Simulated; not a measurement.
# Structure of BaFe₄Sb₁₂

BaFe₄Sb₁₂ (space group Im3̄, No. 204), with a = 9.247 Å. Cell and atoms were relaxed with PBE.

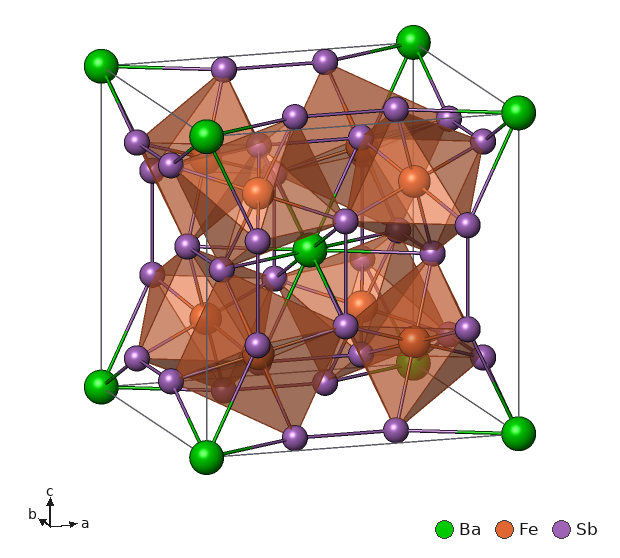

The Fe atoms sit inside the shaded polyhedra. The frame is the conventional cell.

Around each Ba lie twelve Sb, at the corners of a distorted icosahedron, 3.47 Å away. Each Fe has six Sb neighbours, 2.58 Å away, at the corners of a distorted octahedron. No two BaSb₁₂ icosahedra have an atom in common. The FeSb₆ octahedra share corners with one another. Each Sb is bound to one Ba, two Fe and two Sb. Taken together, the bonds run through the whole crystal in three dimensions.

The conventional cell holds 2 formula units in 790.6 Å³, which makes a density of 7.65 g/cm³.

The run (cell relaxation, PBE, spin-polarised, BaFe4Sb12, 17 atoms, k-mesh 6×6×6, cutoff 420 eV) took 5.7 min on 4 threads of Arm Neoverse V1, shared host.
